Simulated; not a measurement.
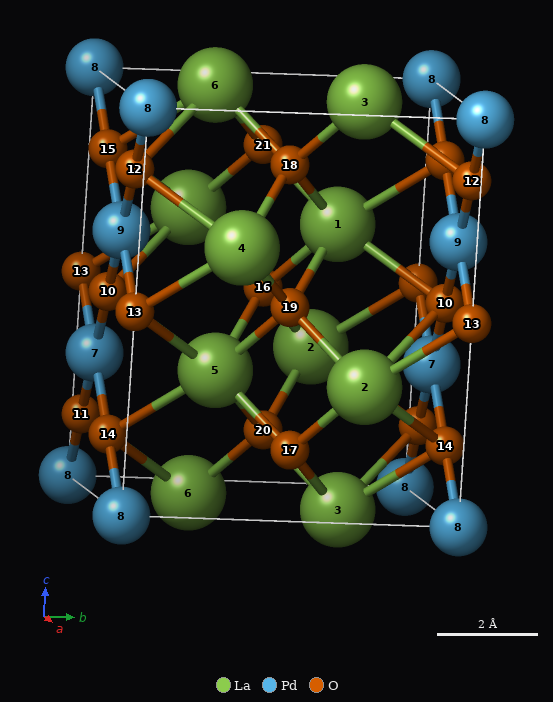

Fig. 1: The structure (ball-and-stick view of the cell of the calculation, seen slightly off an axis; atoms are numbered from 1 in the order of the input). An atom can appear more than once, as a periodic image.

**Single-point calculation, with input and output: La2PdO4**

The run: single-point calculation of La2PdO4 (I4/mmm, 21 atoms in the cell). Method and program: DFT, PBE, plane waves, PAW, no spin polarisation.

The structure derives from an entry of the Crystallography Open Database. Figures and captions count atoms from 1; the log counts them from 0 in places.

### The input
```yaml
crystal:
  lattice:
    - [4.0876554162, -4.0876554162, 0.0]
    - [2.0438277081, -2.0438277081, 6.3307707232]
    - [-4.0876554162, -8.1753108325, 0.0]
  atoms:
    - { symbol: La, position: [0.3180682091, 0.6971969151, 0.6666666667] }
    - { symbol: La, position: [0.9847348758, 0.6971969151, 0.3333333333] }
    - { symbol: La, position: [0.6514015425, 0.6971969151, 1.0] }
    - { symbol: La, position: [0.0152651242, 0.3028030849, 0.6666666667] }
    - { symbol: La, position: [0.6819317909, 0.3028030849, 0.3333333333] }
    - { symbol: La, position: [0.3485984575, 0.3028030849, 1.0] }
    - { symbol: Pd, position: [0.3333333333, 0.0, 0.3333333333] }
    - { symbol: Pd, position: [0.0, 0.0, 0.0] }
    - { symbol: Pd, position: [0.6666666667, 0.0, 0.6666666667] }
    - { symbol: O, position: [0.5, 0.0, 0.5] }
    - { symbol: O, position: [0.1666666667, 0.0, 0.1666666667] }
    - { symbol: O, position: [0.8333333333, 0.0, 0.8333333333] }
    - { symbol: O, position: [0.0, 0.0, 0.5] }
    - { symbol: O, position: [0.6666666667, 0.0, 0.1666666667] }
    - { symbol: O, position: [0.3333333333, 0.0, 0.8333333333] }
    - { symbol: O, position: [0.25, 0.5, 0.5] }
    - { symbol: O, position: [0.9166666667, 0.5, 0.1666666667] }
    - { symbol: O, position: [0.5833333333, 0.5, 0.8333333333] }
    - { symbol: O, position: [0.75, 0.5, 0.5] }
    - { symbol: O, position: [0.4166666667, 0.5, 0.1666666667] }
    - { symbol: O, position: [0.0833333333, 0.5, 0.8333333333] }
basis:
  ecutwfc: 420
  xc_grid: 2
kpoints:
  mp_grid: { grid: [4, 4, 4], shift: [0.5, 0.5, 0.5] }
hamiltonian:
  xc: pbe
scf:
  occupations: { method: gaussian, width: 0.05 }
  lower_state_search: standard
  algorithm: density_mixing
output:
  forces: true
  eigenvalues: true
  stress: true
```

Machine: 8 threads of AMD EPYC (Zen 5), 32 GiB of memory available, shared host.

Command:
```bash
dft run input.yaml --threads 8 --pin off --max-ram 14336MiB --backend cpu --events-out ev --progress --plain --runs-dir out
```

### What the program printed
```
Warning: crystal.symmetry: narrowed to the stabiliser of the k-point mesh — unitary ops 24 → 6; excluded 18 operations that carry a point of the 4×4×4 mesh (shift [0.5, 0.5, 0.5]) off the mesh (the run samples exactly the mesh kpoints.mp_grid names, as under crystal.symmetry.detect: false, and its converged state has the mesh's symmetry, not the crystal's; ε∞, the Born charges and the force constants of a linear response (`dielectric:` by the response, `phonons.method: dfpt`) are averaged over those of the crystal's operations that the state keeps within a tolerance, where `mesh_tensors`, `unaveraged_element` or `gamma_mean_max_change_ev_ang2` stands beside them; a row that `dielectric.field_direction` solves alone is averaged likewise, with nothing beside; a Γ-centred mesh of equal divisions is mapped onto itself by every operation and keeps the whole group, as does a half-shifted one under kpoints.further_shifts: images)
Engine: dft, x86_64-unknown-linux-gnu
Pseudopotentials: kind: paw
Pseudopotential: La, paw, valence charge 11, recommended cutoff 420 eV (normal), La.paw
Pseudopotential: Pd, paw, valence charge 18, recommended cutoff 420 eV (normal), Pd.paw
Pseudopotential: O, paw, valence charge 6, recommended cutoff 420 eV (normal), O.paw
Functional definition: PBE
  parameter kappa = 0.804
  parameter beta = 0.06672455060314922
  exchange = pbe_x(kappa = kappa, mu = beta*pi^2/3)
  correlation = pbe_c(beta = beta)
Crystal: 21 atoms, lattice volume = 317.341 Å³
Basis set: ecut = 420 eV, 6213 PW (Γ), exchange–correlation on 80×96×128 points (8 copies of the dense FFT grid, shifted against one another)
Bands: 117, of which v1, the nominal top of the filled ones, is band 96 counted from 1 (95 counted from 0)
Symmetry: 6 space group operations
k-points: 32 of 64
Non-local potential: La, projectors of the file, l = 0: 3, l = 1: 2, l = 2: 2, l = 3: 3
Non-local potential: Pd, projectors of the file, l = 0: 2, l = 1: 2, l = 2: 2, l = 3: 1
Non-local potential: O, projectors of the file, l = 0: 2, l = 1: 2, l = 2: 1
PAW form: soft (Blöchl's): semilocal exchange-correlation on the pseudo side does not see the compensation charge
PAW one-centre angular grid: La, 590 points (default); XC on 64 Gauss nodes
PAW one-centre angular grid: Pd, 590 points (default); XC on 64 Gauss nodes
PAW one-centre angular grid: O, 110 points (default); XC on 64 Gauss nodes
Initial density: superposition of atomic densities (neutral atoms: chi_scale 0, normalization atom), corrected by the library's trained network
Initial wavefunctions: pseudopotential atomic-orbital guess
Functional: x = pbe(κ = 0.804, μ = 0.2195149727645171), c = pbe(β = 0.06672455060314922)
SCF iter   1: F=—  HF=-65252.477286 eV  |F-HF|=—  |Δ(HF+E_count)|=         —  Δρ=2.52e-3  dr2=1.32e-2  ethr=1.77e-3  ⟨swp⟩=7.0  Hψ=15601  notcnv=0  defer=168
preconditioner: auto → Kerker (q_TF=auto, 2.509 Å⁻¹)  [metal: Δε(μ)=0.019 eV  Ē_g=11.239 eV  σ=0.050 eV  W_gap=0.21  n_scr=88 (ndim 8)  ℏωp=26.0 eV  f_vac=0.006  D(μ)=20.89/eV (n_scr^D=208)]
SCF iter   2: F=—  HF=-65252.479661 eV  |F-HF|=—  |Δ(HF+E_count)|=   2.37e-3  Δρ=1.32e-3  dr2=5.94e-3  ethr=6.89e-6  ⟨swp⟩=2.3  Hψ=7368  notcnv=0  defer=402
SCF iter   3: F=—  HF=-65252.480428 eV  |F-HF|=—  |Δ(HF+E_count)|=   7.67e-4  Δρ=4.99e-4  dr2=1.13e-3  ethr=3.10e-6  ⟨swp⟩=2.0  Hψ=4764  notcnv=0  defer=402
SCF iter   4: F=—  HF=-65252.480226 eV  |F-HF|=—  |Δ(HF+E_count)|=   2.02e-4  Δρ=1.77e-4  dr2=4.33e-4  ethr=5.86e-7  ⟨swp⟩=2.2  Hψ=6180  notcnv=0  defer=402
SCF iter   5: F=—  HF=-65252.480126 eV  |F-HF|=—  |Δ(HF+E_count)|=   9.98e-5  Δρ=1.11e-4  dr2=1.29e-4  ethr=2.26e-7  ⟨swp⟩=2.0  Hψ=4448  notcnv=0  defer=402
SCF iter   6: F=—  HF=-65252.480087 eV  |F-HF|=—  |Δ(HF+E_count)|=   3.91e-5  Δρ=8.19e-5  dr2=2.32e-5  ethr=6.72e-8  ⟨swp⟩=2.1  Hψ=5133  notcnv=0  defer=402
SCF iter   7: F=—  HF=-65252.480326 eV  |F-HF|=—  |Δ(HF+E_count)|=   2.40e-4  Δρ=3.07e-5  dr2=3.01e-6  ethr=1.21e-8  ⟨swp⟩=2.0  Hψ=6103  notcnv=0  defer=402
SCF iter   8: F=—  HF=-65252.480327 eV  |F-HF|=—  |Δ(HF+E_count)|=   4.52e-7  Δρ=8.45e-6  dr2=1.80e-7  ethr=1.57e-9  ⟨swp⟩=2.1  Hψ=5733  notcnv=0  defer=402
SCF iter   9: F=-65252.480327 eV  HF=-65252.480327 eV  |F-HF|=7.70e-9  |Δ(HF+E_count)|=   1.03e-7  Δρ=2.36e-6  dr2=9.58e-9  ethr=5.21e-11  ⟨swp⟩=18.8  Hψ=20980  notcnv=0
SCF 1 converged in 9 iterations: F = -65252.480327 eV  dr2 = 9.58e-9
  greatest PAW one-centre occupation: 0.999 electrons in one spin orbital (limit 2), on the Pd atom at site 8 (counted from 0), in its partial waves of l = 0
```

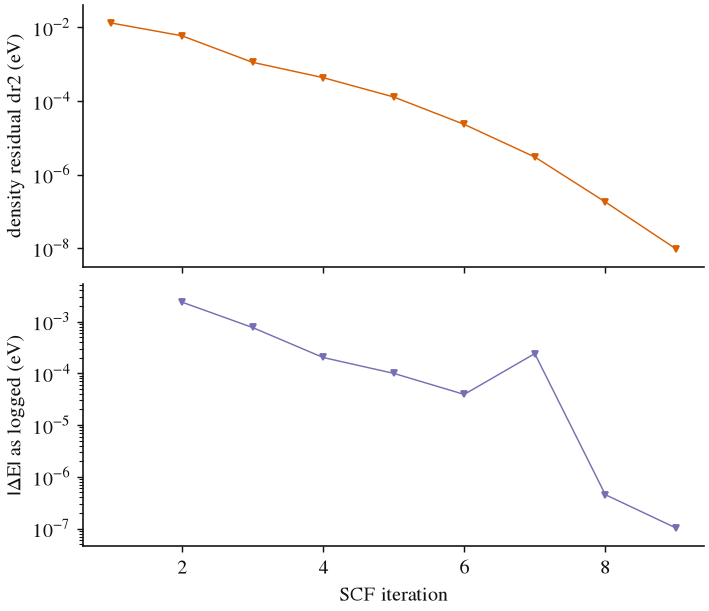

Fig. 2: Convergence of the self-consistent field: density residual dr2 and size of the energy change against the SCF iteration. The residual falls at every step.

```
SCF converged after 9 iterations
Free energy (F): -65252.480327 eV
Harris-Foulkes:  -65252.480327 eV  (|F-HF|=7.70e-9)
Internal energy: -65252.454208 eV  (E = F + TS)
E sigma→0 (E₀):  -65252.467267 eV
Entropy (-TS):   -0.026119 eV (-1.244 meV/atom)
Fermi energy:    11.181884 eV
--- Per-component energies (eV) ---
  E_band       = -770.437818
  E_kinetic    = 4790.193694
  E_local      = -14059.185851  (includes V_loc(G=0)·N_el)
  E_nonlocal   = 1809.287541
  E_hartree    = 5571.171816
  E_xc         = -2231.072728
  E_vxc        = -2654.571227  (∫ρ·V_xc dr)
  E_paw        = -45647.262633  (= ΣΔE_a)
  E_vpaw       = -1798.537344  (= ΣTr[D̂ρ^β])
  E_aug_tail   = 0.029544  (compensation charges beyond the density's cutoff)
  E_ewald      = -15485.615590
  E_smearing   = -0.026119  (= −TS)
  E_closure    = -0.000000  (closes the sum)
  Σ components = -65252.480327   (vs F -65252.480327, Δ=0.00e0)
--- Forces (eV/Å), atoms counted from 1 ---
  atom   1  La    -0.00000249     0.00000021    -0.00016361
  atom   2  La    -0.00000249     0.00000021    -0.00016361
  atom   3  La    -0.00000249     0.00000021    -0.00016361
  atom   4  La     0.00000249    -0.00000021     0.00016361
  atom   5  La     0.00000249    -0.00000021     0.00016361
  atom   6  La     0.00000249    -0.00000021     0.00016361
  atom   7  Pd     0.00000000     0.00000000     0.00000000
  atom   8  Pd     0.00000000     0.00000000     0.00000000
  atom   9  Pd     0.00000000     0.00000000     0.00000000
  atom  10  O      0.00000000     0.00000000     0.00000000
  atom  11  O      0.00000000    -0.00000000     0.00000000
  atom  12  O      0.00000000     0.00000000     0.00000000
  atom  13  O      0.00000000     0.00000000     0.00000000
  atom  14  O     -0.00000000    -0.00000000    -0.00000000
  atom  15  O      0.00000000     0.00000000     0.00000000
  atom  16  O      0.00000566     0.00000665    -0.00022593
  atom  17  O      0.00000566     0.00000665    -0.00022593
  atom  18  O      0.00000566     0.00000665    -0.00022593
  atom  19  O     -0.00000566    -0.00000665     0.00022593
  atom  20  O     -0.00000566    -0.00000665     0.00022593
  atom  21  O     -0.00000566    -0.00000665     0.00022593
  max |Σ_I F_I| component: 1.08e-19 eV/Å
--- Stress (GPa, compression-positive) ---
        0.144957       0.020917      -0.000002
        0.020917       0.045320       0.000100
       -0.000002       0.000100       0.034073
  P = ⅓ Tr σ = 0.0748 GPa (0.748 kbar)
--- Band table (eV; the first three rows and the last of 32) ---
  k-point 0: bands = ["-73.1727", "-73.1727", "-73.1727", "-39.1419", "-39.1407", "-39.1393", "-39.1391", "-39.1386", "-39.1368", "-38.4326", "-38.4323", "-38.4322", "-19.2658", "-19.1425", "-19.1220", "-19.0624", "-19.0610", "-19.0520", "-7.0852", "-6.7046", "-6.6465", "-6.4316", "-6.3435", "-6.2989", "-6.1838", "-6.1461", "-6.1175", "-6.1066", "-6.0384", "-5.1397", "-3.1744", "-3.1574", "-3.0983", "-2.9784", "-2.9485", "-2.8411", "-2.7610", "-2.7485", "-2.7205", "-2.7139", "-2.6911", "-2.6714", "-2.5993", "-1.5543", "-1.3832", "-1.2787", "-1.2281", "-1.1434", "4.9614", "5.1297", "5.6667", "5.9819", "6.2848", "6.4749", "7.0386", "7.0388", "7.0389", "7.1568", "7.3290", "7.4250", "7.4836", "8.1931", "8.3324", "8.4929", "8.5422", "8.5460", "8.6053", "8.8052", "8.8055", "8.8611", "8.9390", "9.0013", "9.0286", "9.1544", "9.1825", "9.2736", "9.3256", "9.4353", "9.4548", "9.4821", "9.5559", "9.5838", "9.6031", "9.7810", "9.9755", "9.9871", "10.0950", "10.1819", "10.2738", "10.2818", "10.3116", "10.5079", "10.5986", "10.8819", "10.9608", "11.0031", "11.0776", "13.6992", "14.1646", "14.2905", "14.3723", "14.4611", "15.3342", "15.3981", "15.4514", "15.5071", "15.5628", "15.5882", "15.6216", "15.6514", "15.6790", "15.6830", "15.6985", "15.7270", "15.7350", "15.7486", "15.7618"]
  k-point 1: bands = ["-73.1727", "-73.1727", "-73.1727", "-39.1421", "-39.1400", "-39.1398", "-39.1393", "-39.1384", "-39.1368", "-38.4325", "-38.4324", "-38.4322", "-19.2482", "-19.1888", "-19.0938", "-19.0640", "-19.0576", "-19.0533", "-6.9922", "-6.7813", "-6.6538", "-6.5906", "-6.4831", "-6.2267", "-6.2019", "-6.0900", "-6.0212", "-5.9463", "-5.9271", "-5.3866", "-3.2156", "-3.1633", "-3.0816", "-3.0745", "-2.8638", "-2.7522", "-2.7414", "-2.7410", "-2.7316", "-2.6294", "-2.6243", "-2.6124", "-2.5621", "-1.9883", "-1.3545", "-1.3264", "-1.1598", "-1.0066", "4.8197", "5.1468", "5.6138", "6.0412", "6.5402", "6.5620", "7.0476", "7.0926", "7.1224", "7.1250", "7.3022", "7.3178", "7.6480", "7.9936", "8.0870", "8.4265", "8.5117", "8.5621", "8.6429", "8.6508", "8.7816", "8.8232", "8.8758", "8.9144", "8.9994", "9.0983", "9.1941", "9.2357", "9.2551", "9.4608", "9.5115", "9.5995", "9.7123", "9.7947", "9.8891", "9.9042", "9.9148", "10.0105", "10.0558", "10.0596", "10.1056", "10.1812", "10.2248", "10.5769", "10.6263", "10.8974", "11.1671", "11.1691", "11.1719", "12.6611", "14.0535", "14.6100", "14.8678", "14.8717", "15.1103", "15.4257", "15.4536", "15.5272", "15.5480", "15.6053", "15.6203", "15.6579", "15.7180", "15.7201", "15.7288", "15.7293", "15.7381", "15.7468", "15.7521"]
  k-point 2: bands = ["-73.1727", "-73.1727", "-73.1727", "-39.1419", "-39.1406", "-39.1396", "-39.1394", "-39.1377", "-39.1372", "-38.4325", "-38.4325", "-38.4322", "-19.2317", "-19.2114", "-19.0879", "-19.0642", "-19.0560", "-19.0545", "-6.9024", "-6.7969", "-6.7872", "-6.6235", "-6.3966", "-6.3112", "-6.2114", "-6.0540", "-6.0290", "-5.8679", "-5.7671", "-5.5736", "-3.2738", "-3.1384", "-3.1057", "-3.0381", "-2.9178", "-2.7427", "-2.7394", "-2.7369", "-2.6389", "-2.6114", "-2.5816", "-2.5745", "-2.4603", "-2.2310", "-1.3709", "-1.3566", "-1.1138", "-0.9753", "4.8471", "4.9805", "5.9090", "5.9901", "6.2291", "6.7794", "6.9565", "7.1888", "7.1934", "7.2560", "7.2578", "7.4196", "7.7547", "7.7793", "7.8698", "8.4110", "8.4991", "8.5200", "8.5973", "8.6929", "8.7540", "8.8552", "8.9344", "8.9448", "9.0350", "9.0393", "9.0884", "9.1229", "9.1535", "9.6196", "9.6287", "9.6703", "9.7727", "9.8551", "9.8769", "9.8831", "9.9720", "9.9951", "9.9957", "10.0584", "10.1201", "10.1396", "10.3467", "10.3617", "10.4787", "11.0341", "11.1388", "11.2022", "11.6250", "12.1312", "14.0011", "14.7831", "14.9532", "15.0389", "15.0855", "15.2739", "15.4601", "15.5184", "15.5786", "15.5941", "15.6062", "15.6528", "15.7288", "15.7343", "15.7362", "15.7387", "15.7445", "15.7503", "15.7875"]
  k-point 31: bands = ["-73.1727", "-73.1727", "-73.1727", "-39.1419", "-39.1407", "-39.1397", "-39.1391", "-39.1382", "-39.1367", "-38.4324", "-38.4324", "-38.4323", "-19.1837", "-19.1438", "-19.1368", "-19.0966", "-19.0800", "-19.0668", "-6.7597", "-6.7518", "-6.6395", "-6.4376", "-6.4376", "-6.4157", "-6.3142", "-6.1088", "-6.0638", "-6.0159", "-5.9402", "-5.7121", "-3.1308", "-3.0366", "-2.9403", "-2.8997", "-2.8047", "-2.7995", "-2.7772", "-2.7715", "-2.7542", "-2.6915", "-2.6709", "-2.6652", "-2.1273", "-1.7884", "-1.5297", "-1.4747", "-1.3140", "-1.2033", "4.9750", "5.1295", "5.6126", "5.9804", "6.4767", "6.7663", "6.8270", "6.9976", "7.0624", "7.2050", "7.5048", "7.5908", "7.7236", "7.9873", "8.3312", "8.4322", "8.5258", "8.5931", "8.6801", "8.7486", "8.8069", "8.8373", "8.9362", "8.9498", "8.9861", "9.0534", "9.0670", "9.1000", "9.2270", "9.2868", "9.3802", "9.4646", "9.4980", "9.6080", "9.6543", "9.6562", "9.8242", "9.9264", "9.9713", "10.0425", "10.2624", "10.3452", "10.5263", "10.7223", "10.8680", "10.8760", "10.9718", "11.0886", "11.9982", "12.0386", "13.6952", "14.5411", "15.0636", "15.0984", "15.2407", "15.3107", "15.3528", "15.4985", "15.5438", "15.5781", "15.6394", "15.6583", "15.6916", "15.6917", "15.7023", "15.7194", "15.7390", "15.7584", "15.7775"]
```

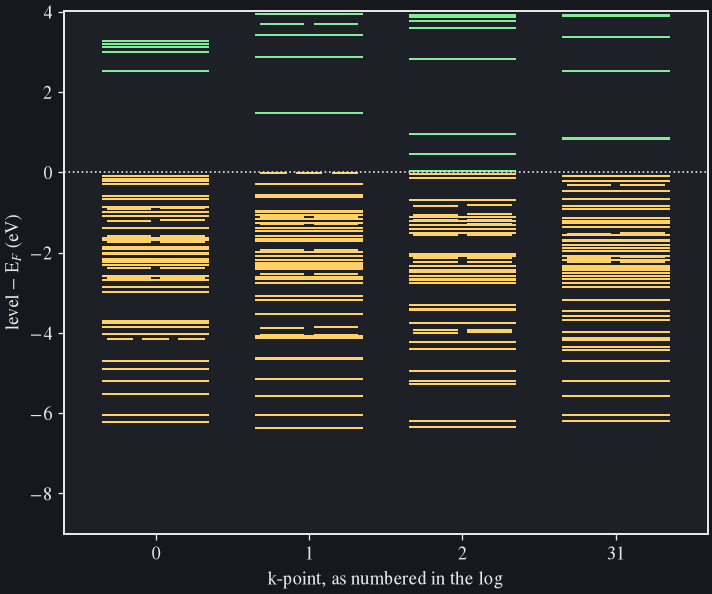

Fig. 3: Kohn–Sham levels near the Fermi level (dotted) at the few k-points that the log prints; levels within 0.02 eV of each other stand side by side. The system is metallic on the full mesh.

### Key numbers

| quantity | value |
| --- | --- |
| outcome | converged |
| space group (tolerance 0.01 Å) | I4/mmm (139) |
| electrons treated | 192 |
| free energy | −65252.4803 eV |
| Fermi energy | 11.182 eV |
| gap on the k-point mesh | none (metallic) |
| pressure | 0.07 GPa |
| largest force (length of the vector) | under 0.001 eV/Å |
| wall time | 3.3 s (CPU time 25 s) |
| peak memory | 2.4 GiB |

Settings chosen away from the usual ones: kpoints.mp_grid.shift set to [0.5, 0.5, 0.5] (from [0.0, 0.0, 0.0]); scf.lower_state_search set to standard; scf.algorithm set to density_mixing. Warnings of the run: the k-point mesh lowers the symmetry that the run can use.
